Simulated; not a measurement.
## Magnetic state of EuMn2Sb2 from several starts

Does EuMn2Sb2 prefer parallel or opposed moments?

Main program and level: unnamed code; PBE with U = 6 eV on Eu f; plane-wave spin-polarised DFT, collinear, PAW, self-consistent single point; PAW set soft_1.

## Step 1: The structure

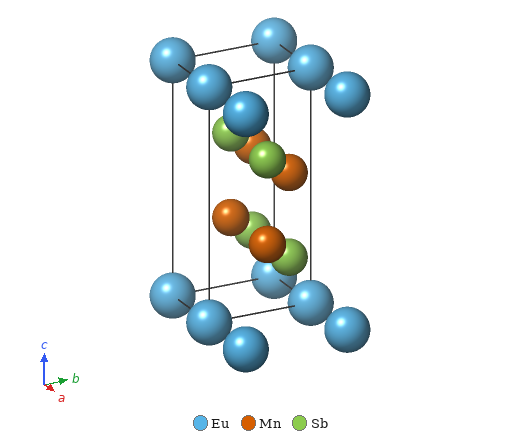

The starting structure, seen slightly off an axis (europium blue, manganese orange, antimony green). 2×1×1 cells are drawn. Some periodic images of atoms are drawn too.

Structure file:

```cif
data_structure
_symmetry_space_group_name_H-M 'P-3m1'
_symmetry_Int_Tables_number 164
_cell_length_a 4.5700
_cell_length_b 4.5700
_cell_length_c 7.6600
_cell_angle_alpha 90.000
_cell_angle_beta 90.000
_cell_angle_gamma 120.000
_cell_volume 138.55
loop_
_atom_site_label
_atom_site_type_symbol
_atom_site_symmetry_multiplicity
_atom_site_Wyckoff_symbol
_atom_site_fract_x
_atom_site_fract_y
_atom_site_fract_z
_atom_site_occupancy
Eu1 Eu 1 a 0.00000 0.00000 0.00000 1
Mn1 Mn 2 d 0.33333 0.66667 0.62000 1
Sb1 Sb 2 d 0.33333 0.66667 0.26000 1
```

## Step 2: Run 1 (ferro +++)

A self-consistent run from these starting moments shows which magnetic state they lead to.

All moments start parallel, the simplest order.

input.yaml

```yaml
crystal:
  lattice:
    - [4.57, 0.0, 0.0]
    - [-2.285, 3.9577360953, 0.0]
    - [0.0, 0.0, 7.66]
  atoms:
    - { symbol: Eu, position: [0.0, 0.0, 0.0], spin: 7.0 }
    - { symbol: Mn, position: [0.3333333333, 0.6666666667, 0.62], spin: 3.5 }
    - { symbol: Mn, position: [0.6666666667, 0.3333333333, 0.38], spin: 3.5 }
    - { symbol: Sb, position: [0.3333333333, 0.6666666667, 0.26] }
    - { symbol: Sb, position: [0.6666666667, 0.3333333333, 0.74] }
magnetization:
  spin_polarized: true
kpoints:
  mp_grid: { grid: [8, 8, 4] }
hamiltonian:
  xc: pbe
  hubbard:
    sites: [{ species: Eu, l: f, u_eff: 6.0 }]
    projectors: ortho-atomic
  pseudopotentials: { kind: paw, paw: { folder: soft_1 } }
scf:
  occupations: { method: fermi_dirac, width: 0.05 }
  lower_state_search: "off"
checkpoint:
  write: ground.run
  compress: false
  write_wavefunctions: false
  write_every: 100000
```

Run with:

```console
dft run input.yaml --threads 4 --pin off --max-ram 8192MiB --backend cpu --events-out ev --progress --plain --runs-dir out
```

Numbers of over 12 decimals in the logs are rounded to 6 here.

Output:

```text
Engine: dft, x86_64-unknown-linux-gnu
Pseudopotentials: kind: paw
Pseudopotential: Eu, paw, valence charge 17, recommended cutoff 420 eV (normal), soft_1/Eu.paw
Pseudopotential: Mn, paw, valence charge 15, recommended cutoff 420 eV (normal), soft_1/Mn.paw
Pseudopotential: Sb, paw, valence charge 15, recommended cutoff 420 eV (normal), soft_1/Sb.paw
Functional definition: PBE
  parameter kappa = 0.804
  parameter beta = 0.066725
  exchange = pbe_x(kappa = kappa, mu = beta*pi^2/3)
  correlation = pbe_c(beta = beta)
Crystal: 5 atoms, lattice volume = 138.545 Å³
Basis set: ecut = 420 eV, 2719 PW (Γ)
Bands: 55, of which v1, the nominal top of the filled ones, is band 39 counted from 1 (38 counted from 0)
Symmetry: 12 space group operations
Space group: P-3m1 (ITA 164), of the structure as read, at distance tolerance 5.2e-5 Å
Magnetic group: BNS 164.85 (UNI 1315), of the structure as read, at distance tolerance 5.2e-5 Å
k-points: 35 of 256
Non-local potential: Eu, projectors of the file, l = 0: 3, l = 1: 2, l = 2: 2, l = 3: 3
Non-local potential: Mn, projectors of the file, l = 0: 3, l = 1: 2, l = 2: 3, l = 3: 1
Non-local potential: Sb, projectors of the file, l = 0: 2, l = 1: 2, l = 2: 2, l = 3: 1
PAW form: soft (Blöchl's): semilocal exchange-correlation on the pseudo side does not see the compensation charge
PAW one-centre angular grid: Eu, 590 points (default); XC on 64 Gauss nodes
PAW one-centre angular grid: Mn, 590 points (default); XC on 64 Gauss nodes
PAW one-centre angular grid: Sb, 590 points (default); XC on 64 Gauss nodes
Initial density: superposition of atomic densities (chi_scale 0.1, normalization cell)
Starting moments: Σ|m| = 14 μB on 3 of 5 sites
Initial wavefunctions: pseudopotential atomic-orbital guess
Functional: x = pbe(κ = 0.804, μ = 0.219515), c = pbe(β = 0.066725)
SCF iter   1: F=—  HF=-29532.151993 eV  |F-HF|=—  |Δ(HF+E_count)|=         —  Δρ=1.61e-1 (↑1.61e-1 ↓1.17e-1)  dr2=6.35e0  dr2_m=2.37e1  M=14.723 μB ∫|m|=15.011 μB  β_m=1.00  ethr=3.10e-3  ⟨swp⟩=6.2  Hψ=13725  notcnv=0  defer=2
preconditioner: auto → Kerker (q_TF=auto, 2.474 Å⁻¹)  [metal: Δε(μ)=0.009 eV  Ē_g=7.887 eV  σ=0.050 eV  W_gap=0.05  n_scr=36 (ndim 8)  ℏωp=18.9 eV  f_vac=0.007  D(μ)=9.40/eV (n_scr^D=98)]
spin=Collinear: Kerker preconditioning applied to the charge; magnetization (m = ρ↑ − ρ↓) channel mixes plain (no charge-response kernel on spin).
SCF iter   2: F=—  HF=-29526.569605 eV  |F-HF|=—  |Δ(HF+E_count)|=    5.58e0  Δρ=3.32e-2 (↑3.32e-2 ↓2.24e-2)  dr2=1.04e0  dr2_m=7.99e-1  M=15.539 μB ∫|m|=15.801 μB  β_m=1.00  ethr=3.10e-3  ⟨swp⟩=3.0  Hψ=8932  notcnv=0  defer=346
SCF iter   3: F=—  HF=-29528.812550 eV  |F-HF|=—  |Δ(HF+E_count)|=    2.24e0  Δρ=1.57e-2 (↑1.57e-2 ↓8.09e-3)  dr2=6.30e-1  dr2_m=7.94e-2  M=15.807 μB ∫|m|=16.046 μB  β_m=1.00  ethr=1.35e-3  ⟨swp⟩=2.6  Hψ=7121  notcnv=0  defer=330
SCF iter   4: F=—  HF=-29531.365488 eV  |F-HF|=—  |Δ(HF+E_count)|=    2.55e0  Δρ=9.09e-3 (↑9.09e-3 ↓5.26e-3)  dr2=2.05e-1  dr2_m=2.24e-2  M=15.704 μB ∫|m|=15.952 μB  β_m=0.30  ethr=8.18e-4  ⟨swp⟩=3.7  Hψ=7515  notcnv=0  defer=328
SCF iter   5: F=—  HF=-29533.099576 eV  |F-HF|=—  |Δ(HF+E_count)|=    1.73e0  Δρ=6.86e-3 (↑3.56e-3 ↓6.86e-3)  dr2=1.90e-1  dr2_m=1.40e-2  M=15.971 μB ∫|m|=16.191 μB  β_m=1.00  ethr=2.67e-4  ⟨swp⟩=3.2  Hψ=7034  notcnv=0  defer=322
SCF iter   6: F=—  HF=-29533.690848 eV  |F-HF|=—  |Δ(HF+E_count)|=   5.91e-1  Δρ=4.05e-3 (↑4.05e-3 ↓3.26e-3)  dr2=5.20e-2  dr2_m=4.86e-3  M=15.992 μB ∫|m|=16.213 μB  β_m=0.30  ethr=2.46e-4  ⟨swp⟩=3.2  Hψ=7250  notcnv=0  defer=311
SCF iter   7: F=—  HF=-29534.180136 eV  |F-HF|=—  |Δ(HF+E_count)|=   4.89e-1  Δρ=1.76e-3 (↑1.13e-3 ↓1.76e-3)  dr2=7.38e-3  dr2_m=9.50e-4  M=15.972 μB ∫|m|=16.197 μB  β_m=1.00  ethr=6.75e-5  ⟨swp⟩=2.3  Hψ=7223  notcnv=0  defer=302
SCF iter   8: F=—  HF=-29534.344144 eV  |F-HF|=—  |Δ(HF+E_count)|=   1.64e-1  Δρ=9.99e-4 (↑9.99e-4 ↓6.47e-4)  dr2=2.08e-3  dr2_m=3.77e-4  M=15.959 μB ∫|m|=16.188 μB  β_m=1.00  ethr=9.58e-6  ⟨swp⟩=2.5  Hψ=7525  notcnv=0  defer=302
SCF iter   9: F=—  HF=-29534.418162 eV  |F-HF|=—  |Δ(HF+E_count)|=   7.40e-2  Δρ=9.64e-4 (↑5.46e-4 ↓9.64e-4)  dr2=2.42e-3  dr2_m=2.55e-4  M=15.990 μB ∫|m|=16.216 μB  β_m=1.00  ethr=2.69e-6  ⟨swp⟩=2.2  Hψ=7256  notcnv=0  defer=302
SCF iter  10: F=—  HF=-29534.449254 eV  |F-HF|=—  |Δ(HF+E_count)|=   3.11e-2  Δρ=4.35e-4 (↑3.81e-4 ↓4.35e-4)  dr2=7.27e-4  dr2_m=9.29e-5  M=15.998 μB ∫|m|=16.224 μB  β_m=1.00  ethr=2.69e-6  ⟨swp⟩=2.0  Hψ=6128  notcnv=0  defer=302
SCF iter  11: F=—  HF=-29534.465604 eV  |F-HF|=—  |Δ(HF+E_count)|=   1.64e-2  Δρ=4.62e-4 (↑4.62e-4 ↓3.65e-4)  dr2=9.42e-4  dr2_m=7.21e-5  M=16.007 μB ∫|m|=16.231 μB  β_m=0.30  ethr=9.44e-7  ⟨swp⟩=2.3  Hψ=5398  notcnv=0  defer=302
Mixer restart at iter 11: flushing history
spin-set hold released at iteration 11 (site moments contracting): the magnetisation degrees of freedom join the quasi-Newton model from the next iteration; the mixer history was flushed
SCF iter  12: F=—  HF=-29534.473708 eV  |F-HF|=—  |Δ(HF+E_count)|=   8.10e-3  Δρ=3.57e-4 (↑3.36e-4 ↓3.57e-4)  dr2=5.86e-4  dr2_m=7.82e-5  M=16.011 μB ∫|m|=16.234 μB  β_m=0.65  ethr=9.44e-7  ⟨swp⟩=2.0  Hψ=4856  notcnv=0  defer=302
SCF iter  13: F=—  HF=-29534.481992 eV  |F-HF|=—  |Δ(HF+E_count)|=   8.28e-3  Δρ=4.01e-4 (↑1.19e-4 ↓4.01e-4)  dr2=4.84e-4  dr2_m=6.84e-5  M=16.027 μB ∫|m|=16.249 μB  β_m=0.78  ethr=7.61e-7  ⟨swp⟩=2.0  Hψ=6429  notcnv=0  defer=302
SCF iter  14: F=—  HF=-29534.481996 eV  |F-HF|=—  |Δ(HF+E_count)|=   3.63e-6  Δρ=2.54e-4 (↑2.54e-4 ↓1.34e-4)  dr2=1.40e-4  dr2_m=8.39e-6  M=16.022 μB ∫|m|=16.244 μB  β_m=0.76  ethr=6.29e-7  ⟨swp⟩=2.3  Hψ=5251  notcnv=0  defer=302
SCF iter  15: F=—  HF=-29534.481970 eV  |F-HF|=—  |Δ(HF+E_count)|=   2.55e-5  Δρ=3.95e-5 (↑3.95e-5 ↓2.98e-5)  dr2=2.39e-5  dr2_m=3.33e-7  M=16.026 μB ∫|m|=16.247 μB  β_m=0.81  ethr=1.82e-7  ⟨swp⟩=2.0  Hψ=6162  notcnv=0  defer=302
SCF iter  16: F=—  HF=-29534.481968 eV  |F-HF|=—  |Δ(HF+E_count)|=   2.14e-6  Δρ=1.93e-5 (↑1.93e-5 ↓1.52e-5)  dr2=5.37e-6  dr2_m=1.81e-7  M=16.025 μB ∫|m|=16.246 μB  β_m=0.91  ethr=3.11e-8  ⟨swp⟩=1.1  Hψ=3765  notcnv=0  defer=301
SCF iter  17: F=—  HF=-29534.481968 eV  |F-HF|=—  |Δ(HF+E_count)|=   2.21e-7  Δρ=2.13e-5 (↑2.13e-5 ↓1.01e-5)  dr2=2.19e-6  dr2_m=9.85e-8  M=16.024 μB ∫|m|=16.246 μB  β_m=0.74  ethr=6.97e-9  ⟨swp⟩=2.0  Hψ=5542  notcnv=0  defer=301
SCF iter  18: F=—  HF=-29534.481968 eV  |F-HF|=—  |Δ(HF+E_count)|=   3.42e-7  Δρ=7.90e-6 (↑7.90e-6 ↓7.04e-6)  dr2=4.74e-7  dr2_m=1.04e-8  M=16.024 μB ∫|m|=16.246 μB  β_m=0.77  ethr=2.84e-9  ⟨swp⟩=2.0  Hψ=5314  notcnv=0  defer=301
SCF iter  19: F=-29534.481968 eV  HF=-29534.481968 eV  |F-HF|=3.27e-9  |Δ(HF+E_count)|=   2.38e-8  Δρ=2.08e-6 (↑1.31e-6 ↓2.08e-6)  dr2=2.81e-8  dr2_m=8.00e-10  M=16.024 μB ∫|m|=16.245 μB  ethr=1.30e-10  ⟨swp⟩=12.2  Hψ=16452  notcnv=0
SCF 1 converged in 19 iterations: F = -29534.481968 eV  dr2 = 2.81e-8
  greatest PAW one-centre occupation: 1.001 electrons in one spin orbital (limit 2), on the Eu atom at site 0 (counted from 0), in its partial waves of l = 0
SCF converged after 19 iterations
Magnetization: 16.0241 μB (46.5120 up, 30.4880 down)
Absolute magnetization: 16.2612 μB (∫|ρ↑−ρ↓|, with the PAW one-centre terms)
Spin contamination: 0.1760 ħ² per cell (⟨S²⟩ above its minimum at these occupations)
Per-site moments (μB) at R_I (Å): [(7.007114, 1.363629), (4.059094, 1.137510), (4.059094, 1.137510), (-0.034500, 1.137510), (-0.034500, 1.137510)]
Free energy (F): -29534.481968 eV
Harris-Foulkes:  -29534.481968 eV  (|F-HF|=3.27e-9)
Internal energy: -29534.447866 eV  (E = F + TS)
E sigma→0 (E₀):  -29534.464917 eV
Entropy (-TS):   -0.034101 eV (-6.820 meV/atom)
Fermi energy:    9.876786 eV
--- Per-component energies (eV) ---
  E_band       = -1000.253611
  E_kinetic    = 1244.714825
  E_local      = -10942.180217  (includes V_loc(G=0)·N_el)
  E_nonlocal   = 2396.983996
  E_hartree    = 4366.809690
  E_xc         = -554.913055
  E_vxc        = -621.868139  (∫ρ·V_xc dr)
  E_hubbard    = 0.143710  (on-site DFT+U / exact-exchange correction)
  E_vhub       = -20.608053  (the Hubbard potential's part of the band-sum identity)
  E_paw        = -18226.919822  (= ΣΔE_a)
  E_vpaw       = -1790.909992  (= ΣTr[D̂ρ^β])
  E_aug_tail   = 0.000478  (compensation charges beyond the density's cutoff)
  E_ewald      = -7819.087472
  E_smearing   = -0.034101  (= −TS)
  E_closure    = -0.000000  (closes the sum)
  Σ components = -29534.481968   (vs F -29534.481968, Δ=0.00e0)
Occupation matrices written to <dir>
```

Elapsed: 13 s, on 4 threads of Intel Xeon at 2.60GHz (Ice Lake), shared host; peak memory 0.84 GiB; 44 s of CPU time.

Reading the cycles: dr2 is the Hartree energy of the density residual (eV), the measure of convergence; HF is the Harris–Foulkes estimate of the energy, which meets the free energy F at convergence.

Site moment by atom:

```
atom  site moment (μB)
 Eu1              7.01
 Mn2              4.06
 Mn3              4.06
 Sb4             -0.03
 Sb5             -0.03
```

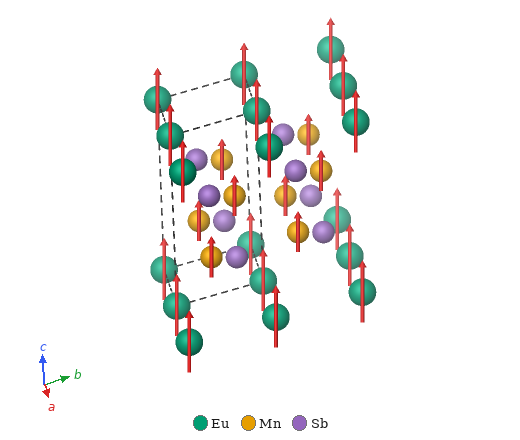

Site moment as arrows, the longest 7.01 μB. Up and down stand for the sign. Arrows give size and sign along the axis of quantisation, drawn up and down the page. 2×2×1 cells are drawn. Some periodic images of atoms are drawn too.

The run ends ferromagnetic, with moments up to 7.01 μB.

## Step 3: Start 2: antiferro q=(0,1/2,0) +−−++−

Wavevectors q are in fractions of the reciprocal vectors of the first cell as typed.

Now an order with opposed moments, at the same cutoff and smearing.

This order needs a doubled cell of 10 atoms.

input.yaml, the sections that differ from step 2:

```yaml
crystal:
  lattice:
    - [4.57, 0.0, 0.0]
    - [-4.57, 7.9154721906, 0.0]
    - [0.0, 0.0, 7.66]
  atoms:
    - { symbol: Eu, position: [0.0, 0.0, 0.0], spin: 7.0 }
    - { symbol: Eu, position: [0.0, 0.5, 0.0], spin: -7.0 }
    - { symbol: Mn, position: [0.3333333333, 0.3333333334, 0.62], spin: -3.5 }
    - { symbol: Mn, position: [0.3333333333, 0.8333333333, 0.62], spin: 3.5 }
    - { symbol: Mn, position: [0.6666666667, 0.1666666666, 0.38], spin: 3.5 }
    - { symbol: Mn, position: [0.6666666667, 0.6666666666, 0.38], spin: -3.5 }
    - { symbol: Sb, position: [0.3333333333, 0.3333333334, 0.26] }
    - { symbol: Sb, position: [0.3333333333, 0.8333333333, 0.26] }
    - { symbol: Sb, position: [0.6666666667, 0.1666666666, 0.74] }
    - { symbol: Sb, position: [0.6666666667, 0.6666666666, 0.74] }
kpoints:
  mp_grid: { grid: [8, 4, 4] }
# magnetization, hamiltonian, scf, checkpoint: as in step 2
```

Output:

```text
[...]
Crystal: 10 atoms, lattice volume = 277.091 Å³
Basis set: ecut = 420 eV, 5429 PW (Γ)
Bands: 110, of which v1, the nominal top of the filled ones, is band 77 counted from 1 (76 counted from 0)
Symmetry: 4 space group operations
[...]
k-points: 46 of 128
[...]
Starting moments: Σ|m| = 28 μB on 6 of 10 sites
Starting magnetic order: antiferromagnet; a translation exchanges its spin sublattices: spin-degenerate at every k-point
[...]
WARN: the translation (0, 0.5, 0) carries every atom to within crystal.symmetry.tolerance of an atom of its element with the starting moment reversed, but both spin channels are solved: site 2 translated lies 7.07e-11 (fractional; 3.96e-10 Å) from site 3 (counted from 0 in this solve's list of atoms, which can differ from the deck's where the deck declares a space group, asks for a supercell or sets defects), and one [...]
SCF iter   1: F=—  HF=-59065.042328 eV  |F-HF|=—  |Δ(HF+E_count)|=         —  Δρ=1.41e-1 (↑1.41e-1 ↓1.41e-1)  dr2=1.07e1  dr2_m=4.79e1  M=-0.000 μB ∫|m|=30.216 μB  β_m=1.00  ethr=3.10e-3  ⟨swp⟩=6.0  Hψ=37832  notcnv=0  defer=20
[...]
SCF iter   2: F=—  HF=-59053.962839 eV  |F-HF|=—  |Δ(HF+E_count)|=    1.11e1  Δρ=2.59e-2 (↑2.59e-2 ↓2.59e-2)  dr2=1.99e0  dr2_m=1.26e0  M=-0.000 μB ∫|m|=31.238 μB  β_m=1.00  ethr=3.10e-3  ⟨swp⟩=3.0  Hψ=24766  notcnv=0  defer=1740
[...]
spin=Collinear: Resta preconditioning applied to the charge; magnetization (m = ρ↑ − ρ↓) channel mixes plain (no charge-response kernel on spin).
SCF iter   3: F=—  HF=-59058.487287 eV  |F-HF|=—  |Δ(HF+E_count)|=    4.52e0  Δρ=1.06e-2 (↑1.06e-2 ↓1.06e-2)  dr2=1.02e0  dr2_m=7.65e-2  M=0.000 μB ∫|m|=31.371 μB  β_m=1.00  ethr=1.29e-3  ⟨swp⟩=2.0  Hψ=18472  notcnv=0  defer=1870
[...]
SCF iter  19: F=-59069.915273 eV  HF=-59069.915273 eV  |F-HF|=5.04e-9  |Δ(HF+E_count)|=   1.18e-7  Δρ=1.16e-6 (↑1.16e-6 ↓9.92e-7)  dr2=1.95e-8  dr2_m=1.31e-10  M=0.000 μB ∫|m|=31.660 μB  ethr=6.49e-11  ⟨swp⟩=13.7  Hψ=53251  notcnv=0
SCF 1 converged in 19 iterations: F = -59069.915273 eV  dr2 = 1.95e-8
[...]
SCF converged after 19 iterations
Magnetization: 0.0000 μB (77.0000 up, 77.0000 down)
Absolute magnetization: 31.6767 μB (∫|ρ↑−ρ↓|, with the PAW one-centre terms)
[...]
Per-site moments (μB) at R_I (Å): [(6.944000, 1.363629), (-6.944001, 1.363629), (-3.987974, 1.137510), (3.987978, 1.137510), (3.987978, 1.137510), (-3.987974, 1.137510), (0.00191451, 1.137510), (-0.00191705, 1.137510), (-0.00191705, 1.137510), (0.00191451, 1.137510)]
Free energy (F): -59069.915273 eV
[...]
Internal energy: -59069.913995 eV  (E = F + TS)
E sigma→0 (E₀):  -59069.914634 eV
Entropy (-TS):   -0.001278 eV (-0.128 meV/atom)
Fermi energy:    9.724772 eV
[...]
Occupation matrices written to <dir>
```

The job ended after 61 s (4 threads; peak memory 2.6 GiB; 3.8 min of CPU time).

Site moment by atom:

| atom | site moment (μB) |
| --- | --- |
| Eu1 | 6.94 |
| Eu2 | -6.94 |
| Mn3 | -3.99 |
| Mn4 | 3.99 |
| Mn5 | 3.99 |
| Mn6 | -3.99 |
| Sb7 | 0.00 |
| Sb8 | 0.00 |
| Sb9 | 0.00 |
| Sb10 | 0.00 |

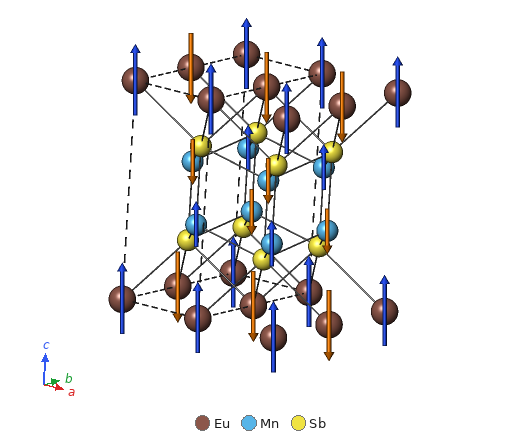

Site moment as arrows, the longest 6.94 μB. Up and down stand for the sign. Arrows give size and sign along the axis of quantisation, drawn up and down the page. The two directions have two colours. Bonds to atoms that aren't drawn are left out. 2×1×1 cells are drawn. Some periodic images of atoms are drawn too.

The run ends antiferromagnetic, with moments up to 6.94 μB, 95.1 meV an atom below the first run in free energy.

[end of part 1 of 2]

[Logs and program files are shortened in this print: banners, set-up blocks, solver, clock and traceback lines can be left out without a mark of their own.]

[Logs are printed without paths, hosts, clocks, repeated set-up lines and the standing remarks that a program may print on its own settings, such as how far it seeks lower states.]

[Hosts, paths, dates, database ids (printed as entryN), source tags and the programs' standing remarks are cut or masked in the printed files.]

[Where a cell is said to come from a database of computed structures, the database is the Materials Project.]
